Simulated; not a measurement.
# CH3Cl (chloromethane), step by step

Wanted: a series of 36 runs (HF/STO-3G, UHF/STO-3G, HF/3-21G, UHF/3-21G, HF/6-31G*, UHF/6-31G*, B3LYP/6-31G*, UB3LYP/6-31G*, and more) of CH3Cl. 

The calculation is run with an electronic-structure code.

**What was measured.**

NIST CCCBDB quotes, for the gas: dipole moment 1.87 D; vertical ionisation energy 11.29 eV; adiabatic ionisation energy 11.26 eV.

How close the calculation comes is told below.

## 1. The molecule

CH3Cl: 5 atoms, total charge 0, spin state singlet. As SMILES, `CCl`. Geometry: relaxed at PBE0-D4/def2-TZVP. The run starts from this shape.

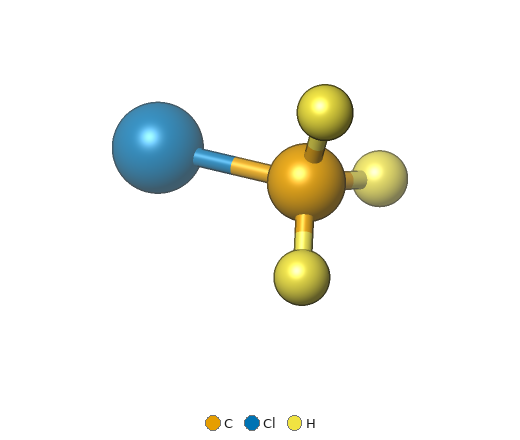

Viewed from a chosen angle; carbon amber, chlorine blue, hydrogen yellow.

## 2. A geometry optimisation at HF/STO-3G (run 1)

Contents of run.yaml:

```yaml
crystal:
  periodic: [false, false, false]
  atoms:
    - {symbol: C, position_ang: [-0.120900, 0.010000, 0.051300]}
    - {symbol: Cl, position_ang: [1.469400, -0.290800, -0.672500]}
    - {symbol: H, position_ang: [-0.284800, -0.715400, 0.844700]}
    - {symbol: H, position_ang: [-0.880000, -0.097100, -0.720100]}
    - {symbol: H, position_ang: [-0.133800, 1.019700, 0.455100]}
basis:
  gaussian:
    orbitals: STO-3G
output:
  orbitals: {seedname: orbitals}
hamiltonian:
  xc: hf
relax:
  f_tol: 0.002
```

Started as:

```bash
dft run run.yaml --threads 1 --pin off --max-ram 3480MiB --events-out events.jsonl --progress --plain --runs-dir runs
```

Standard output:

```text
Warning: RAYON_NUM_THREADS=1 ignored (pool sized by the plan → 1); use --threads N
The last accepted step is kept in runs//last_step.txt (removed where the run ends without a failure and the disk answers)
[... 43 lines left out ...]
Total energy: -13434.89039467 eV, -493.7231155084 hartree
[... 5 lines left out ...]
Dipole moment:    -0.436259     0.082536     0.198549 e Å
```

Wall time 1.5 s (1 thread of Intel Xeon Platinum 8259CL at 2.50GHz (Skylake/Cascade Lake), shared host); peak memory 0.1 GiB.

Step by step:

```
step  energy from the first frame kept (eV)  largest force (eV/Å)
   1                                 0.0000                1.1715
   2                                -0.0167                0.3817
   3                                -0.0184                0.0980
   4                                -0.0185                0.0027
   5                                -0.0185                0.0000
```

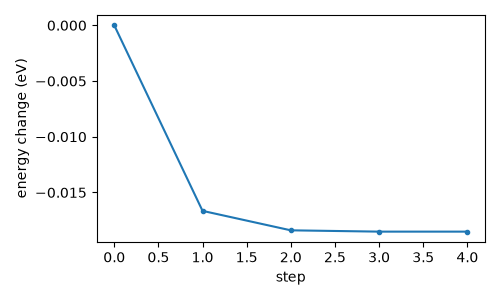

Energy along the run.

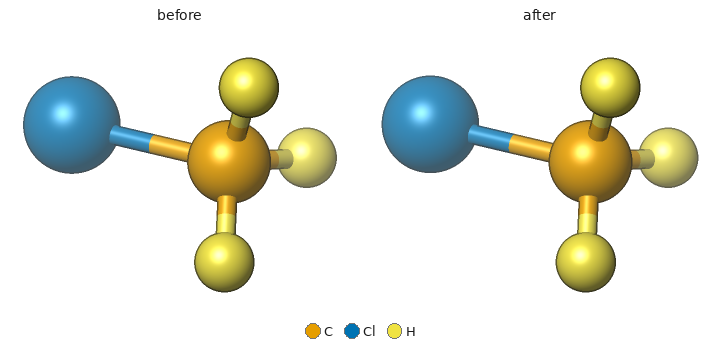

Before and after, at one scale.

After the run. Bond lengths: C1–Cl2 1.805 Å, C1–H3 1.088 Å, C1–H4 1.088 Å, C1–H5 1.088 Å. Angles: Cl2–C1–H3 108.7°, Cl2–C1–H4 108.7°, Cl2–C1–H5 108.7°, H3–C1–H4 110.2°, H3–C1–H5 110.2°, H4–C1–H5 110.2°.

## 3. The harmonic vibrations at HF/STO-3G (run 2)

Contents of job.yaml:

```yaml
crystal:
  periodic: [false, false, false]
  atoms:
    - symbol: C
      position_ang: [-0.126041, 0.011014, 0.053605]
    - symbol: Cl
      position_ang: [1.492998, -0.295293, -0.683246]
    - symbol: H
      position_ang: [-0.290906, -0.714430, 0.847665]
    - symbol: H
      position_ang: [-0.886242, -0.095984, -0.717515]
    - symbol: H
      position_ang: [-0.139909, 1.021094, 0.457991]
basis:
  gaussian:
    orbitals: STO-3G
hamiltonian:
  xc: hf
phonons:
  temperatures:
    t_min: 298.15
    t_max: 298.15
    t_step: 1
```

Started as:

```bash
dft run job.yaml --threads 1 --pin off --max-ram 3480MiB --events-out events.jsonl --progress --plain --runs-dir runs
```

Standard output:

```text
Warning: RAYON_NUM_THREADS=1 ignored (pool sized by the plan → 1); use --threads N
[... 107 lines left out ...]
Total energy: -13434.89039158 eV, -493.7231153950 hartree
[... 5 lines left out ...]
Dipole moment:    -0.436259     0.082536     0.198549 e Å
Vibrations: 933.90 1187.47 1187.48 1650.39 1772.25 1772.26 3568.06 3768.14 3768.14 cm⁻¹, zero-point energy 1.215546 eV
```

Run time: 3.6 s. Hardware: 1 thread of Intel Xeon Platinum 8259CL at 2.50GHz (Skylake/Cascade Lake), shared host; peak memory 0.085 GiB.

Runs 3 to 24 aren't shown in full; the table further down has their settings and results.

## 4. A geometry optimisation at wB97M-V/def2-TZVPD (run 25)

Contents of in.yaml:

```yaml
crystal:
  periodic: [false, false, false]
  atoms:
    - symbol: C
      position_ang: [-0.120900, 0.010000, 0.051300]
    - symbol: Cl
      position_ang: [1.469400, -0.290800, -0.672500]
    - symbol: H
      position_ang: [-0.284800, -0.715400, 0.844700]
    - symbol: H
      position_ang: [-0.880000, -0.097100, -0.720100]
    - symbol: H
      position_ang: [-0.133800, 1.019700, 0.455100]
basis:
  gaussian: {orbitals: def2-TZVPD}
relax: {f_tol: 0.002}
hamiltonian: {xc: {name: wB97M-V}}
output: {orbitals: {seedname: orbitals}}
```

Started as:

```bash
dft run in.yaml --threads 1 --pin off --max-ram 3480MiB --events-out events.jsonl --progress --plain --runs-dir runs
```

Standard output:

```text
Warning: RAYON_NUM_THREADS=1 ignored (pool sized by the plan → 1); use --threads N
The last accepted step is kept in runs//last_step.txt (removed where the run ends without a failure and the disk answers)
[... 25 lines left out ...]
607 factors; their error is unknown
[... 10 lines left out ...]
607 factors; their error is unknown
[... 7 lines left out ...]
607 factors; their error is unknown
[... 6 lines left out ...]
607 factors; their error is unknown
[... 6 lines left out ...]
607 factors; their error is unknown
[... 4 lines left out ...]
Total energy: -13608.02522993 eV, -500.0857033492 hartree
[... 5 lines left out ...]
Dipole moment:    -0.358703     0.067863     0.163252 e Å
```

It took 33 s on 1 thread of Intel Xeon Platinum 8259CL at 2.50GHz (Skylake/Cascade Lake), shared host; peak memory 0.23 GiB.

Steps, from the record of the run:

```
step  energy from the first frame kept (eV)  largest force (eV/Å)
   1                                 0.0000                0.2316
   2                                -0.0008                0.1331
   3                                -0.0009                0.0821
   4                                -0.0010                0.0003
```

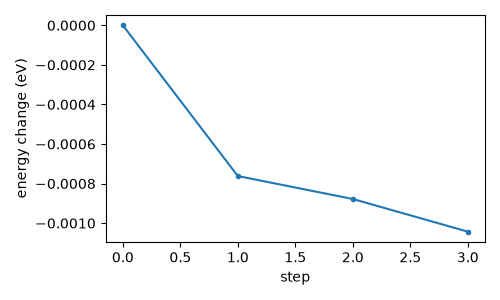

Energy along the run.

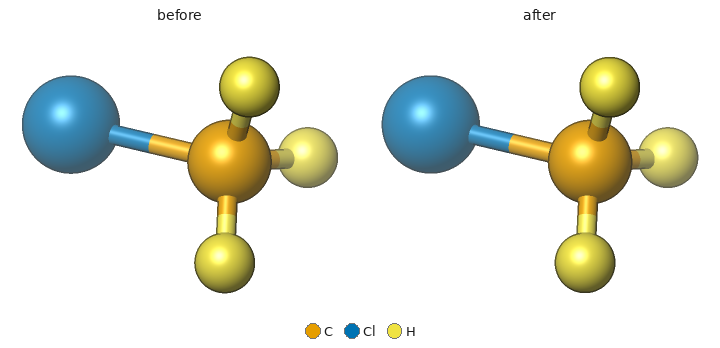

Before and after, at one scale.

After the run. Bond lengths: C1–Cl2 1.781 Å, C1–H3 1.085 Å, C1–H4 1.085 Å, C1–H5 1.085 Å. Angles: Cl2–C1–H3 108.5°, Cl2–C1–H4 108.5°, Cl2–C1–H5 108.5°, H3–C1–H4 110.4°, H3–C1–H5 110.4°, H4–C1–H5 110.4°.

Runs 26 to 35 aren't shown in full; the table further down has their settings and results.

## 5. The harmonic vibrations at MP2/cc-pVTZ (run 36)

Contents of input.yaml:

```yaml
crystal:
  periodic: [false, false, false]
  atoms:
    - {symbol: C, position_ang: [-0.123137, 0.010464, 0.052284]}
    - {symbol: Cl, position_ang: [1.472177, -0.291354, -0.673770]}
    - {symbol: H, position_ang: [-0.285473, -0.712701, 0.842573]}
    - {symbol: H, position_ang: [-0.878641, -0.096508, -0.716904]}
    - {symbol: H, position_ang: [-0.135027, 1.016499, 0.454318]}
basis:
  gaussian: {orbitals: cc-pVTZ}
correlation: {method: mp2}
phonons: {temperatures: {t_min: 298.15, t_max: 298.15, t_step: 1}}
```

Started as:

```bash
dft run input.yaml --threads 1 --pin off --max-ram 3480MiB --events-out events.jsonl --progress --plain --runs-dir runs
```

Standard output:

```text
Warning: RAYON_NUM_THREADS=1 ignored (pool sized by the plan → 1); use --threads N
[... 56 lines left out ...]
6 core orbitals not correlated: weight in the atoms' cores, before any rotation towards them, 1.000 or more for the frozen orbitals, at most 0.000 for the correlated occupied ones
[... 50 lines left out ...]
6 core orbitals not correlated: weight in the atoms' cores, before any rotation towards them, 1.000 or more for the frozen orbitals, at most 0.000 for the correlated occupied ones
[... 45 lines left out ...]
Dipole moment:    -0.354757     0.067117     0.161456 e Å
[... 1 line left out ...]
Checks for a lower state left out: cluster_reference
```

Run time: 50 s. Hardware: 1 thread of Intel Xeon Platinum 8259CL at 2.50GHz (Skylake/Cascade Lake), shared host; peak memory 0.19 GiB.

## 6. Overview of the runs

```
run                                level         task  walk f tol  partner  energy (Eh)  dipole moment (D)  wall time
  1                            HF/STO-3G     optimise       0.002     base  -493.723116               2.34      1.5 s
  2                            HF/STO-3G  frequencies           –     base  -493.723115               2.34      3.6 s
  3                           UHF/STO-3G       energy           –   cation  -493.371336                  –     0.44 s
  4                           UHF/STO-3G     optimise           –   cation  -493.380653                  –      3.6 s
  5                             HF/3-21G     optimise       0.002     base  -496.689478               2.87      2.2 s
  6                             HF/3-21G  frequencies           –     base  -496.689478               2.87      4.8 s
  7                            UHF/3-21G       energy           –   cation  -496.305166                  –     0.52 s
  8                            UHF/3-21G     optimise           –   cation  -496.313617                  –      5.4 s
  9      HF/6-31G* (Cartesian functions)     optimise       0.002     base  -499.093151               2.25      2.9 s
 10      HF/6-31G* (Cartesian functions)  frequencies           –     base  -499.093151               2.25      8.7 s
 11     UHF/6-31G* (Cartesian functions)       energy           –   cation  -498.711838                  –      1.1 s
 12     UHF/6-31G* (Cartesian functions)     optimise           –   cation  -498.714251                  –      6.3 s
 13   B3LYP/6-31G* (Cartesian functions)     optimise       0.002     base  -500.108535               2.08      5.1 s
 14   B3LYP/6-31G* (Cartesian functions)  frequencies           –     base  -500.108535               2.08       14 s
 15  UB3LYP/6-31G* (Cartesian functions)       energy           –   cation  -499.694197                  –      8.4 s
 16  UB3LYP/6-31G* (Cartesian functions)     optimise           –   cation  -499.696625                  –       22 s
 17                         PBE/def2-SVP     optimise       0.002     base  -499.680109               1.76      4.8 s
 18                         PBE/def2-SVP  frequencies           –     base  -499.680109               1.76      9.9 s
 19                        UPBE/def2-SVP       energy           –   cation  -499.275512                  –      6.3 s
 20                        UPBE/def2-SVP     optimise           –   cation  -499.279734                  –       17 s
 21     MP2/6-31G* (Cartesian functions)     optimise       0.002     base  -499.354558               2.05      4.5 s
 22     MP2/6-31G* (Cartesian functions)  frequencies           –     base  -499.354558               2.05       12 s
 23    UMP2/6-31G* (Cartesian functions)       energy           –   cation  -498.947698                  –      1.6 s
 24    UMP2/6-31G* (Cartesian functions)     optimise           –   cation  -498.949240                  –      8.7 s
 25                   wB97M-V/def2-TZVPD     optimise       0.002     base  -500.085703               1.92       33 s
 26                   wB97M-V/def2-TZVPD  frequencies           –     base  -500.085703               1.92       90 s
 27                      CCSD(T)/cc-pVDZ     optimise       0.002     base  -499.440363               1.87       26 s
 28                      CCSD(T)/cc-pVDZ  frequencies           –     base  -499.440363               1.87       83 s
 29                     UCCSD(T)/cc-pVDZ       energy           –   cation  -499.035334                  –      6.3 s
 30                     UCCSD(T)/cc-pVDZ     optimise           –   cation  -499.037413                  –       71 s
 31                      SVWN5/def2-TZVP     optimise       0.002     base  -498.263794               1.85      5.4 s
 32                      SVWN5/def2-TZVP  frequencies           –     base  -498.263794               1.85       14 s
 33                     USVWN5/def2-TZVP       energy           –   cation  -497.851485                  –      5.1 s
 34                     USVWN5/def2-TZVP     optimise           –   cation  -497.857159                  –       16 s
 35                          MP2/cc-pVTZ     optimise       0.002     base  -499.520237               1.90       15 s
 36                          MP2/cc-pVTZ  frequencies           –     base  -499.520237               1.90       50 s
```

## 7. Summary of results

| quantity | value |
| --- | --- |
| run 36, MP2/cc-pVTZ: total energy | -499.52024 Eh |
| run 36, MP2/cc-pVTZ: dipole moment (correlated density) | 1.90 D |
| run 36, MP2/cc-pVTZ: correlation energy (6 core orbitals frozen) | -372.4 mEh |
| run 36, MP2/cc-pVTZ: largest force on an atom | 0.001 eV/Å |
| run 36, MP2/cc-pVTZ: lowest harmonic wavenumber | 768 cm⁻¹ |
| run 36, MP2/cc-pVTZ: highest harmonic wavenumber | 3225 cm⁻¹ |
| run 36, MP2/cc-pVTZ: zero-point energy | 100.6 kJ/mol |
| vertical ionisation energy (to the doublet cation), HF/3-21G | 10.458 eV |
| vertical ionisation energy (to the doublet cation), PBE/def2-SVP | 11.010 eV |
| vertical ionisation energy (to the doublet cation), MP2/6-31G* | 11.071 eV |
| vertical ionisation energy (to the doublet cation), SVWN5/def2-TZVP | 11.219 eV |
| adiabatic ionisation energy (to the doublet cation, no zero-point term), HF/3-21G | 10.228 eV |
| adiabatic ionisation energy (to the doublet cation, no zero-point term), B3LYP/6-31G* | 11.209 eV |
| adiabatic ionisation energy (to the doublet cation, no zero-point term), PBE/def2-SVP | 10.895 eV |
| adiabatic ionisation energy (to the doublet cation, no zero-point term), MP2/6-31G* | 11.029 eV |

At HF/3-21G: the vertical ionisation energy comes to 10.46 eV (241 kcal/mol). At PBE/def2-SVP: removing an electron at fixed nuclei costs 11.01 eV (254 kcal/mol). The measured vertical value is 11.29 eV (NIST CCCBDB): this level is 0.28 eV (2.5 %) too low. At MP2/6-31G*: removing an electron at fixed nuclei costs 11.07 eV (1068 kJ/mol). The measured vertical value is 11.29 eV (NIST CCCBDB): this level is 0.22 eV (1.9 %) too low. At SVWN5/def2-TZVP: the vertical ionisation energy comes to 11.22 eV (1083 kJ/mol). Totals of different functionals can't be ranked against each other. In runs 1, 2, 3, 4 the basis is minimal, so the values are rough. All runs together took 9.5 min, the longest 90 s.
